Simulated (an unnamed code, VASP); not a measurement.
**Cross-check of Al2O3 between VASP and the unnamed code**

Wanted: the spread between two codes on one cell, functional and k mesh.

Method: plane waves, with VASP 6.6.1 beside it; dielectric response at LDA and single point at HSE06, in the unnamed code.

**1. The structure**

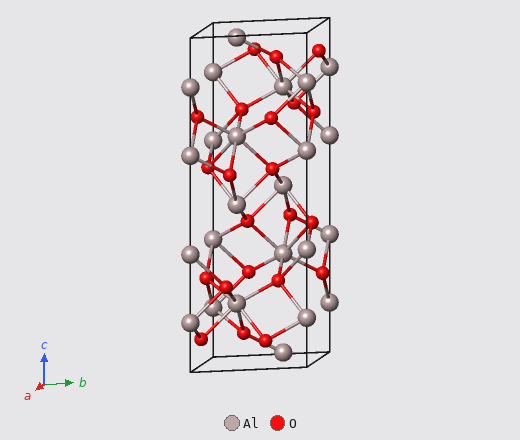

The cell as given, slightly off an axis (aluminium light grey, oxygen red). This picture shows the conventional cell, with its axes. Some periodic images of atoms are drawn too.

**2. The unnamed code: dielectric response, LDA**

The unnamed code runs on its default PAW (the set named soft_2) files.

The response to a field tests empty states and converges slowly with the mesh.

Contents of input.yaml:

```yaml
crystal:
  lattice:
    - [2.37850155, 1.37322851, 4.32923]
    - [-2.37850155, 1.37322851, 4.32923]
    - [0.0, -2.74645702, 4.32923]
  atoms:
    - { symbol: Al, position: [0.35218, 0.35218, 0.35218] }
    - { symbol: Al, position: [0.14782, 0.14782, 0.14782] }
    - { symbol: Al, position: [0.64782, 0.64782, 0.64782] }
    - { symbol: Al, position: [0.85218, 0.85218, 0.85218] }
    - { symbol: O, position: [0.55625, 0.94375, 0.25] }
    - { symbol: O, position: [0.25, 0.55625, 0.94375] }
    - { symbol: O, position: [0.94375, 0.25, 0.55625] }
    - { symbol: O, position: [0.44375, 0.05625, 0.75] }
    - { symbol: O, position: [0.75, 0.44375, 0.05625] }
    - { symbol: O, position: [0.05625, 0.75, 0.44375] }
hamiltonian:
  xc: lda
  pseudopotentials: { kind: paw }
kpoints:
  mp_grid: { grid: [6, 6, 6] }
scf:
  occupations: { method: fixed }
dielectric:
  method: response
```

Started as:

```console
dft run input.yaml --threads 4 --pin off --max-ram 9216MiB --backend cpu --events-out ev --progress --plain --runs-dir out
```

Numbers of over 12 decimals in the logs are rounded to 6 here.

Log:

```text
Engine: dft, aarch64-unknown-linux-gnu
Pseudopotentials: kind: paw
Pseudopotential: Al, paw, valence charge 3, recommended cutoff 420 eV (normal), Al.paw
Pseudopotential: O, paw, valence charge 6, recommended cutoff 420 eV (normal), O.paw
Functional definition: SPW92
  exchange = slater_x
  correlation = pw_c
Crystal: 10 atoms, lattice volume = 84.841 Å³
Basis set: ecut = 420 eV, 1653 PW (Γ), exchange–correlation on 72×72×72 points (8 copies of the dense FFT grid, shifted against one another)
Bands: 34, of which v1, the nominal top of the filled ones, is band 24 counted from 1 (23 counted from 0)
Symmetry: 12 space group operations
k-points: 68 of 216 (irreducible under 2 space group operations, time reversal used)
Non-local potential: Al, projectors of the file, l = 0: 2, l = 1: 2, l = 2: 1
Non-local potential: O, projectors of the file, l = 0: 2, l = 1: 2, l = 2: 1
PAW form: soft (Blöchl's): semilocal exchange-correlation on the pseudo side does not see the compensation charge
PAW frozen core: Al, regenerated for the run's functional, and the local potential with it (the file was generated under x = pbe(κ = 0.804, μ = 0.219515), c = pbe(β = 0.066725))
PAW frozen core: O, regenerated for the run's functional, and the local potential with it (the file was generated under x = pbe(κ = 0.804, μ = 0.219515), c = pbe(β = 0.066725))
PAW one-centre angular grid: Al, 110 points (default); XC on 64 Gauss nodes
PAW one-centre angular grid: O, 110 points (default); XC on 64 Gauss nodes
Initial density: superposition of atomic densities (neutral atoms: chi_scale 0, normalization atom), corrected by the library's trained network
Initial wavefunctions: pseudopotential atomic-orbital guess
Functional: x = slater, c = lda
SCF iter   1: F=—  HF=-5399.899722 eV  |F-HF|=—  |Δ(HF+E_count)|=         —  Δρ=1.72e-2  dr2=2.17e-1  ethr=1.77e-3  ⟨swp⟩=5.2  Hψ=9370  notcnv=0  defer=498
preconditioner: auto → Resta (q_TF=auto, 2.481 Å⁻¹)  ε∞=3.6  [insulator: Δε(μ)=6.050 eV  Ē_g=17.256 eV  n_scr=20 (ndim 8)  ℏωp=27.9 eV  f_vac=0.000  ε∞_Penn≈3.6]
SCF iter   2: F=—  HF=-5399.834083 eV  |F-HF|=—  |Δ(HF+E_count)|=   6.56e-2  Δρ=3.97e-3  dr2=5.31e-3  ethr=4.52e-4  ⟨swp⟩=2.6  Hψ=4245  notcnv=0  defer=535
SCF iter   3: F=—  HF=-5399.832568 eV  |F-HF|=—  |Δ(HF+E_count)|=   1.52e-3  Δρ=1.95e-3  dr2=1.65e-3  ethr=1.11e-5  ⟨swp⟩=2.1  Hψ=2449  notcnv=0  defer=544
SCF iter   4: F=—  HF=-5399.831952 eV  |F-HF|=—  |Δ(HF+E_count)|=   6.16e-4  Δρ=1.29e-4  dr2=8.82e-6  ethr=3.43e-6  ⟨swp⟩=3.0  Hψ=3422  notcnv=0  defer=544
SCF iter   5: F=—  HF=-5399.831950 eV  |F-HF|=—  |Δ(HF+E_count)|=   1.09e-6  Δρ=1.65e-5  dr2=1.68e-7  ethr=1.84e-8  ⟨swp⟩=2.0  Hψ=3391  notcnv=0  defer=367
SCF iter   6: F=—  HF=-5399.831951 eV  |F-HF|=—  |Δ(HF+E_count)|=   9.40e-7  Δρ=2.33e-6  dr2=4.67e-9  ethr=3.49e-10  ⟨swp⟩=2.5  Hψ=3735  notcnv=0  defer=332
SCF iter   7: F=—  HF=-5399.831951 eV  |F-HF|=—  |Δ(HF+E_count)|=   1.25e-9  Δρ=4.89e-7  dr2=2.04e-10  ethr=9.73e-12  ⟨swp⟩=2.1  Hψ=3434  notcnv=0  defer=332
SCF iter   8: F=-5399.831951 eV  HF=-5399.831951 eV  |F-HF|=0.00e0  |Δ(HF+E_count)|=  1.82e-12  Δρ=6.74e-8  dr2=2.67e-12  ethr=1.00e-12  ⟨swp⟩=11.7  Hψ=10903  notcnv=0
SCF 1 converged in 8 iterations: F = -5399.831951 eV  dr2 = 2.67e-12
  greatest PAW one-centre occupation: 0.854 electrons in one spin orbital (limit 2), on the O atom at site 9 (counted from 0), in its partial waves of l = 0
NSCF: frozen V_eff on 5 k-points
DFPT response loops at Γ: preconditioner auto → none (the input reference at scf.mixing.eps_inf says where Resta's filter doesn't serve); β = 0.50; Broyden in place of MSR1
SCF converged after 8 iterations
Free energy (F): -5399.831951 eV
Harris-Foulkes:  -5399.831951 eV  (|F-HF|=0.00e0)
Internal energy: -5399.831951 eV  (E = F + TS)
E sigma→0 (E₀):  -5399.831951 eV
Fermi energy:    7.413827 eV
--- Per-component energies (eV) ---
  E_band       = 53.340151
  E_kinetic    = 1176.325130
  E_local      = -1976.462159  (includes V_loc(G=0)·N_el)
  E_nonlocal   = 338.572327
  E_hartree    = 724.289806
  E_xc         = -604.037076
  E_vxc        = -691.964864  (∫ρ·V_xc dr)
  E_paw        = -2660.322266  (= ΣΔE_a)
  E_vpaw       = -241.725358  (= ΣTr[D̂ρ^β])
  E_aug_tail   = 0.015434  (compensation charges beyond the density's cutoff)
  E_ewald      = -2399.017543
  E_core_change = 0.804395  (= ΣΔE_core)
  E_smearing   = -0.000000  (= −TS)
  E_closure    = 0.000000  (closes the sum)
  Σ components = -5399.831951   (vs F -5399.831951, Δ=0.00e0)
--- Band table (eV; the first three rows and the last of 68) ---
  k-point 0: bands = [... 20 lower, 6.9186, 7.3824, 7.3824, 7.4138, 13.6070, 16.4096, 17.9682, 18.7935, ... 6 higher]
  k-point 1: bands = [... 20 lower, 6.7253, 7.0720, 7.3416, 7.3660, 14.2267, 16.9124, 17.5616, 18.3976, ... 6 higher]
  k-point 2: bands = [... 20 lower, 6.5651, 6.8647, 7.1900, 7.2307, 15.5132, 17.0594, 17.3753, 17.8080, ... 6 higher]
  k-point 67: bands = [... 20 lower, 7.0396, 7.0396, 7.0396, 7.0396, 15.9931, 15.9931, 18.2629, 18.2629, ... 6 higher]
--- Dielectric response (ions clamped): 2 representative field directions + reference, on 68 of 216 k-points (Σ response iterations 15) ---
  k mesh reduced under 2 symmetry operations, with k and −k counted as one. Each operation leaves every solved perturbation unchanged. A smaller set is not considered because the run solves the response to a homogeneous field
  ε∞ (high-frequency dielectric tensor):
        3.266218     0.000000     0.000000
       -0.000000     3.266218    -0.000000
        0.000000    -0.000000     3.231337
  Born effective charges Z* (e; rows j = field, columns β = displacement):
    site 0:
         2.97625   -0.02987    0.00000
         0.02987    2.97625   -0.00000
        -0.00000   -0.00000    2.94453
    site 1:
         2.97625    0.02987   -0.00000
        -0.02987    2.97625   -0.00000
         0.00000   -0.00000    2.94453
    site 2:
         2.97625   -0.02987    0.00000
         0.02987    2.97625   -0.00000
        -0.00000   -0.00000    2.94453
    site 3:
         2.97625    0.02987   -0.00000
        -0.02987    2.97625   -0.00000
         0.00000   -0.00000    2.94453
    site 4:
        -2.08349    0.00000   -0.00000
         0.00000   -1.88484    0.26581
         0.00000    0.36010   -1.96302
    site 5:
        -1.93451    0.08602   -0.23019
         0.08602   -2.03383   -0.13290
        -0.31186   -0.18005   -1.96302
    site 6:
        -1.93451   -0.08602    0.23019
        -0.08602   -2.03383   -0.13290
         0.31186   -0.18005   -1.96302
    site 7:
        -2.08349    0.00000    0.00000
        -0.00000   -1.88484    0.26581
         0.00000    0.36010   -1.96302
    site 8:
        -1.93451    0.08602   -0.23019
         0.08602   -2.03383   -0.13290
        -0.31186   -0.18005   -1.96302
    site 9:
        -1.93451   -0.08602    0.23019
        -0.08602   -2.03383   -0.13290
         0.31186   -0.18005   -1.96302
  Z* charge neutrality: 2.189e-5 e pre-enforcement
  k-mesh period / interband length: 28.5 Å / 1.25 Å = 22.87 at k = (0.0000, 0.0000, 0.0000), direct gap 6.193 eV — 14 or more, which is no proof of convergence
```

It took 30 s on 4 threads of Arm Neoverse V1, shared host; peak memory 0.89 GiB.

Reading the cycles: dr2 is the Hartree energy of the density residual (eV), the measure of convergence; HF is the Harris–Foulkes estimate of the energy, which meets the free energy F at convergence.

(Part 1 of 3 ends here.)

[Lines on the potential files, build, host, timing and source positions are cut from VASP's logs without a mark.]

[Logs are printed without paths, hosts, clocks, repeated set-up lines and the standing remarks that a program may print on its own settings, such as how far it seeks lower states.]

[Hosts, paths, dates, database ids (printed as entryN), source tags and the programs' standing remarks are cut or masked in the printed files.]
